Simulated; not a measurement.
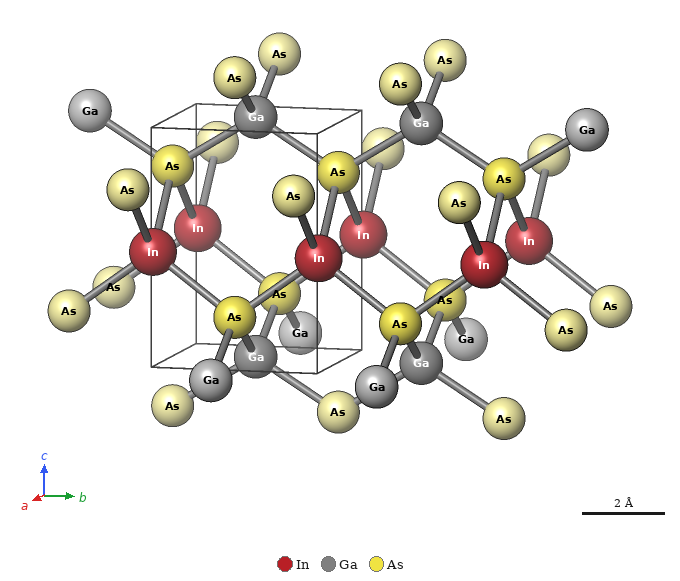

Figure 1. The structure as given in the input (ball-and-stick view of the cell of the calculation, repeated 1 × 2 × 1, seen slightly off an axis; neighbours outside the cell are drawn fainter). An atom can appear more than once, as a periodic image. Near neighbours in the periodic cell (some may lie outside the picture): In has 4 As at 2.58 to 2.83 Å; Ga has 4 As at 2.34 to 2.63 Å; As has 2 Ga at 2.34 to 2.63 Å and 2 In at 2.58 to 2.83 Å.

**InGaAs2: single-point calculation**

System: InGaAs2 (P1, 4 atoms in the cell).
Method: DFT PBEsol, scalar-relativistic, plane waves, PAW, no spin polarisation.

The structure derives from a Materials Project entry. It belongs to a series of runs on one base structure; here: all atoms moved at random (sigma 0.1 A a component). Figures and captions count atoms from 1; the log counts them from 0 in places.

The program's output:
```
Engine: dft, aarch64-unknown-linux-gnu
Pseudopotentials: kind: paw
Pseudopotential: In, paw, valence charge 13, recommended cutoff 420 eV (normal), In.paw
Pseudopotential: Ga, paw, valence charge 13, recommended cutoff 420 eV (normal), Ga.paw
Pseudopotential: As, paw, valence charge 15, recommended cutoff 420 eV (normal), As.paw
Functional definition: PBEsol
  exchange = pbesol_x
  correlation = pbesol_c
Crystal: 4 atoms, lattice volume = 106.428 Å³
Basis set: ecut = 420 eV, 2071 PW (Γ), exchange–correlation on 60×60×80 points (8 copies of the dense FFT grid, shifted against one another)
Bands: 34, of which v1, the nominal top of the filled ones, is band 28 counted from 1 (27 counted from 0)
Symmetry: 1 space group operations
Space group: P1 (ITA 1), of the structure as read, at distance tolerance 4.7e-5 Å
k-points: 580 of 1152 (time reversal used)
Non-local potential: In, projectors of the file, l = 0: 2, l = 1: 2, l = 2: 2, l = 3: 2
Non-local potential: Ga, projectors of the file, l = 0: 2, l = 1: 2, l = 2: 3, l = 3: 1
Non-local potential: As, projectors of the file, l = 0: 2, l = 1: 2, l = 2: 3, l = 3: 1
PAW form: soft (Blöchl's): semilocal exchange-correlation on the pseudo side does not see the compensation charge
PAW frozen core: In, regenerated for the run's functional, and the local potential with it (the file was generated under x = pbe(κ = 0.804, μ = 0.2195149727645171), c = pbe(β = 0.06672455060314922))
PAW frozen core: Ga, regenerated for the run's functional, and the local potential with it (the file was generated under x = pbe(κ = 0.804, μ = 0.2195149727645171), c = pbe(β = 0.06672455060314922))
PAW frozen core: As, regenerated for the run's functional, and the local potential with it (the file was generated under x = pbe(κ = 0.804, μ = 0.2195149727645171), c = pbe(β = 0.06672455060314922))
PAW one-centre angular grid: In, 590 points (default); XC on 64 Gauss nodes
PAW one-centre angular grid: Ga, 590 points (default); XC on 64 Gauss nodes
PAW one-centre angular grid: As, 590 points (default); XC on 64 Gauss nodes
Initial density: superposition of atomic densities (neutral atoms: chi_scale 0, normalization atom), corrected by the library's trained network
Initial wavefunctions: pseudopotential atomic-orbital guess
Functional: x = pbesol(κ = 0.804, μ = 0.12345679012345678), c = pbesol(β = 0.046)
SCF iter   1: F=—  HF=-18895.261282 eV  |F-HF|=—  |Δ(HF+E_count)|=         —  Δρ=3.52e-3  dr2=2.36e-2  ethr=1.77e-3  ⟨swp⟩=5.8  Hψ=77458  notcnv=0
preconditioner: auto → Kerker (q_TF=auto, 2.451 Å⁻¹)  [metal: Δε(μ)=0.155 eV  Ē_g=13.957 eV  σ=0.150 eV  W_gap=0.46  n_scr=28 (ndim 8)  ℏωp=21.6 eV  f_vac=0.102  D(μ)=0.04/eV (n_scr^D=0)]
SCF iter   2: F=—  HF=-18895.253483 eV  |F-HF|=—  |Δ(HF+E_count)|=   7.80e-3  Δρ=2.15e-3  dr2=9.42e-3  ethr=4.21e-5  ⟨swp⟩=1.0  Hψ=24431  notcnv=0
SCF iter   3: F=—  HF=-18895.251540 eV  |F-HF|=—  |Δ(HF+E_count)|=   1.94e-3  Δρ=8.21e-4  dr2=1.35e-3  ethr=1.68e-5  ⟨swp⟩=2.4  Hψ=29046  notcnv=0
SCF iter   4: F=—  HF=-18895.251372 eV  |F-HF|=—  |Δ(HF+E_count)|=   1.68e-4  Δρ=4.11e-4  dr2=4.15e-4  ethr=2.42e-6  ⟨swp⟩=2.0  Hψ=34692  notcnv=0
SCF iter   5: F=—  HF=-18895.251444 eV  |F-HF|=—  |Δ(HF+E_count)|=   7.14e-5  Δρ=2.39e-4  dr2=1.04e-4  ethr=7.42e-7  ⟨swp⟩=2.0  Hψ=29084  notcnv=0
SCF iter   6: F=—  HF=-18895.251484 eV  |F-HF|=—  |Δ(HF+E_count)|=   4.02e-5  Δρ=1.04e-4  dr2=2.26e-5  ethr=1.85e-7  ⟨swp⟩=2.0  Hψ=29174  notcnv=0
SCF iter   7: F=—  HF=-18895.251496 eV  |F-HF|=—  |Δ(HF+E_count)|=   1.18e-5  Δρ=4.58e-5  dr2=3.91e-6  ethr=4.04e-8  ⟨swp⟩=2.0  Hψ=32088  notcnv=0
SCF iter   8: F=—  HF=-18895.251496 eV  |F-HF|=—  |Δ(HF+E_count)|=   1.80e-7  Δρ=2.63e-5  dr2=1.23e-6  ethr=6.97e-9  ⟨swp⟩=2.0  Hψ=34985  notcnv=0
SCF iter   9: F=—  HF=-18895.251496 eV  |F-HF|=—  |Δ(HF+E_count)|=   1.28e-7  Δρ=8.41e-6  dr2=2.83e-7  ethr=2.19e-9  ⟨swp⟩=2.0  Hψ=32081  notcnv=0
SCF iter  10: F=-18895.251496 eV  HF=-18895.251496 eV  |F-HF|=1.37e-8  |Δ(HF+E_count)|=   2.15e-8  Δρ=2.92e-6  dr2=2.34e-8  ethr=1.79e-10  ⟨swp⟩=12.5  Hψ=151333  notcnv=0
SCF 1 converged in 10 iterations: F = -18895.251496 eV  dr2 = 2.34e-8
  greatest PAW one-centre occupation: 0.999 electrons in one spin orbital (limit 2), on the As atom at site 3 (counted from 0), in its partial waves of l = 2
```

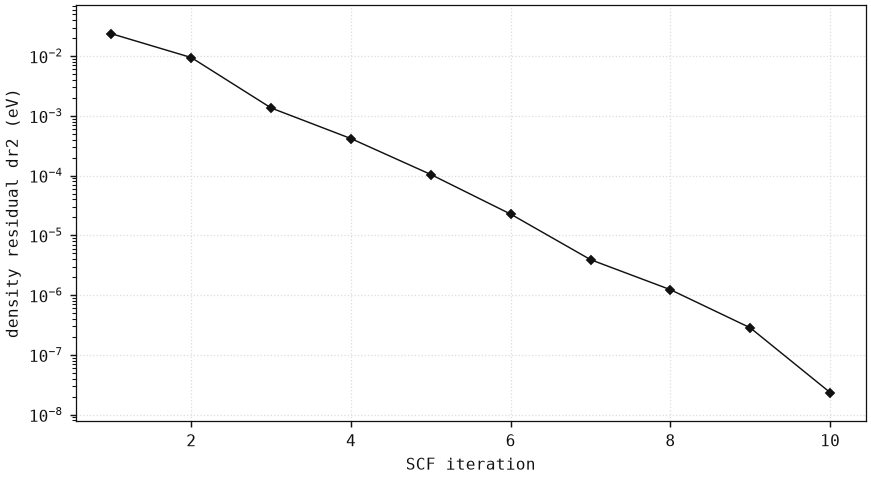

Figure 2. Convergence of the self-consistent field: density residual dr2 against the SCF iteration. The residual falls at every step.

```
SCF converged after 10 iterations
Free energy (F): -18895.251496 eV
Harris-Foulkes:  -18895.251496 eV  (|F-HF|=1.37e-8)
Internal energy: -18895.251088 eV  (E = F + TS)
E sigma→0 (E₀):  -18895.251292 eV
Entropy (-TS):   -0.000408 eV (-0.102 meV/atom)
Fermi energy:    7.360826 eV
--- Per-component energies (eV) ---
  E_band       = -670.473941
  E_kinetic    = 563.525778
  E_local      = -7451.504921  (includes V_loc(G=0)·N_el)
  E_nonlocal   = -542.319743
  E_hartree    = 3663.501889
  E_xc         = -437.817144
  E_vxc        = -314.467076  (∫ρ·V_xc dr)
  E_paw        = -9619.988991  (= ΣΔE_a)
  E_vpaw       = -252.709844  (= ΣTr[D̂ρ^β])
  E_aug_tail   = -0.000079  (compensation charges beyond the density's cutoff)
  E_ewald      = -5073.679614
  E_core_change = 3.031738  (= ΣΔE_core)
  E_smearing   = -0.000408  (= −TS)
  E_closure    = 0.000000  (closes the sum)
  Σ components = -18895.251496   (vs F -18895.251496, Δ=0.00e0)
--- Forces (eV/Å), atoms counted from 1 ---
  atom   1  In     0.17236084     0.27833037     1.27909956
  atom   2  Ga     1.28443421    -0.08212261    -0.57948004
  atom   3  As     0.00563114     0.20064659    -1.15007870
  atom   4  As    -1.46242701    -0.39685445     0.45044936
  max |Σ_I F_I| component: 9.82e-6 eV/Å
--- Stress (GPa, compression-positive) ---
       -2.601645      -0.261244      -1.788691
       -0.261244      -1.284704       0.446290
       -1.788691       0.446290      -2.091690
  P = ⅓ Tr σ = -1.9927 GPa (-19.927 kbar)
--- Band table (eV; the first three rows and the last of 580) ---
  k-point 0: bands = ["-28.0622", "-28.0534", "-28.0412", "-28.0337", "-28.0321", "-27.8367", "-27.8342", "-27.8102", "-27.8070", "-27.8037", "-7.7741", "-7.6874", "-7.6773", "-7.6554", "-7.6158", "-7.2000", "-7.0970", "-7.0479", "-7.0210", "-7.0162", "-4.8958", "-2.7515", "1.0766", "4.5933", "4.6815", "6.6217", "6.8263", "7.0186", "7.3677", "8.6547", "8.9639", "10.8047", "11.0594", "11.0953"]
  k-point 1: bands = ["-28.0622", "-28.0534", "-28.0412", "-28.0337", "-28.0321", "-27.8367", "-27.8342", "-27.8102", "-27.8070", "-27.8037", "-7.7738", "-7.6873", "-7.6772", "-7.6553", "-7.6158", "-7.2021", "-7.0973", "-7.0481", "-7.0205", "-7.0162", "-4.8508", "-2.8689", "1.2596", "4.6435", "4.7191", "5.8697", "6.8251", "7.1420", "7.6964", "8.6508", "9.0856", "10.7647", "11.1370", "11.3000"]
  k-point 2: bands = ["-28.0622", "-28.0534", "-28.0412", "-28.0337", "-28.0321", "-27.8367", "-27.8342", "-27.8102", "-27.8070", "-27.8037", "-7.7732", "-7.6869", "-7.6769", "-7.6551", "-7.6157", "-7.2072", "-7.0980", "-7.0486", "-7.0193", "-7.0162", "-4.7239", "-3.1519", "1.7426", "4.7252", "4.7945", "5.0922", "6.5034", "6.8597", "8.3835", "8.6554", "9.4351", "10.4352", "11.6590", "11.8397"]
  k-point 579: bands = ["-28.0617", "-28.0537", "-28.0408", "-28.0339", "-28.0319", "-27.8370", "-27.8336", "-27.8101", "-27.8072", "-27.8032", "-7.7702", "-7.7154", "-7.6567", "-7.6381", "-7.6302", "-7.2064", "-7.1099", "-7.0511", "-7.0417", "-6.9941", "-3.0068", "-2.6345", "0.4364", "1.8387", "4.0130", "4.1442", "4.2651", "4.4251", "10.6786", "11.1166", "11.3937", "11.9909", "12.1327", "12.2486"]
```

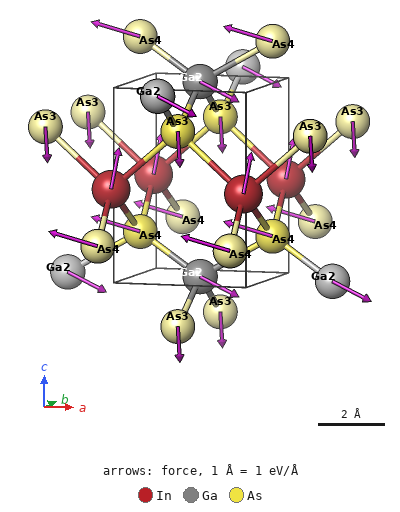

Figure 3. Forces on the atoms as pink arrows (ball-and-stick view of the cell of the calculation, seen slightly off an axis; neighbours outside the cell are drawn fainter; atoms are numbered from 1 in the order of the input). The largest act on As4 (1.58 eV/Å); Ga2 (1.41 eV/Å); In1 (1.32 eV/Å); As3 (1.17 eV/Å). The geometry is not a stationary point of this energy.

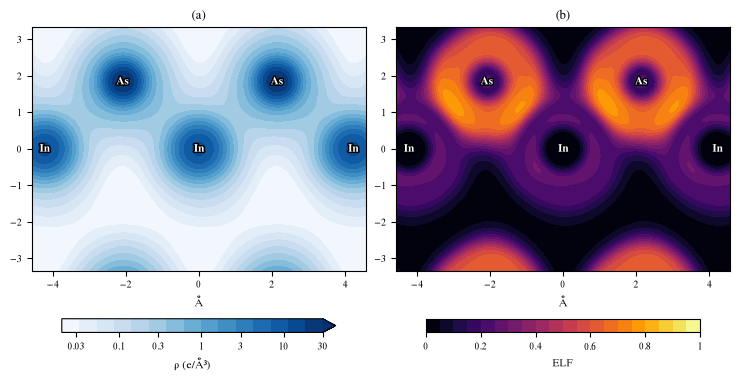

Figure 4. (a) valence electron density; (b) electron localisation function on the (010) plane of the conventional cell. The section cuts through In and As sites. In–As (2.78 Å): ρ at the midpoint is about 0.33 e/Å³; the ELF peaks at about 0.75 between the atoms (a shared electron pair). Away from the nuclei the density in this plane falls to 0.02 e/Å³ at its lowest. The fields are those of the smooth PAW valence density.

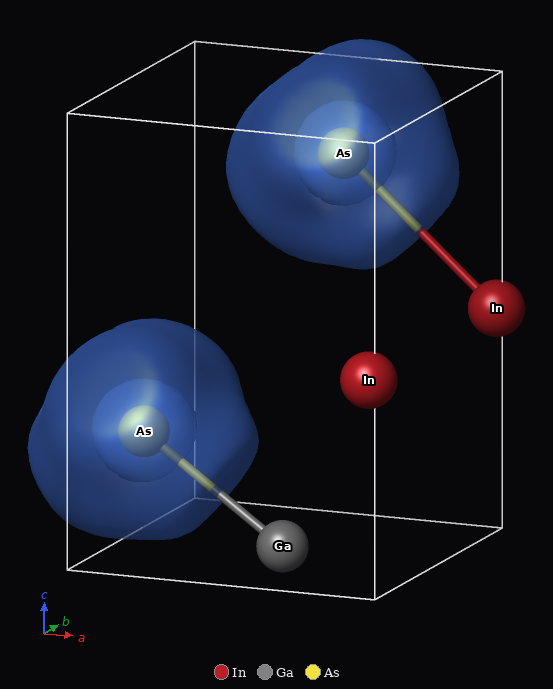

Figure 5. Isosurface of the electron localisation function at 0.55 (blue), seen slightly off an axis. Core shells and regions of very low density are left out. Sticks mark near contacts. The outline is the cell set on symmetry axes. In–As (2.58 Å): the ELF peaks at about 0.75 between the atoms.

This output came from the following input.

The input:
```yaml
crystal:
  lattice:
    - [4.2250012014, 0.0, 0.0]
    - [0.0, 4.2250012014, 0.0]
    - [0.0, 0.0, 5.962148]
  atoms:
    - { symbol: In, position: [-0.0203862812, 0.0038886607, 0.4791895582] }
    - { symbol: Ga, position: [0.4955054308, 0.4928183315, 0.0070260612] }
    - { symbol: As, position: [0.4881276254, -0.0098202355, 0.7884379007] }
    - { symbol: As, position: [0.0367532251, 0.5131132434, 0.2253464799] }
basis:
  ecutwfc: 420
kpoints:
  mp_grid: { grid: [12, 12, 8] }
hamiltonian:
  xc: pbesol
scf:
  occupations: { method: gaussian, width: 0.15 }
output:
  forces: true
  stress: true
  eigenvalues: true
  write_density: true
  write_potential: true
  elf: true
  volumetric_format: npy
```

Launched with:
```bash
dft run input.yaml --threads 1 --pin off --max-ram 2560MiB --backend cpu --events-out ev --progress --plain --runs-dir out
```

Key numbers:

- outcome: converged
- space group (tolerance 0.01 Å): P1 (1)
- electrons treated: 56
- free energy: −18895.2515 eV
- Fermi energy: 7.361 eV
- gap on the k-point mesh: 0.15 eV
- pressure: −1.99 GPa
- largest force (length of the vector): 1.581 eV/Å
- hardware: 1 thread of Arm Neoverse V2, 24 GiB of memory available, shared host
- wall time: 4.3 min
- peak memory: 1.5 GiB
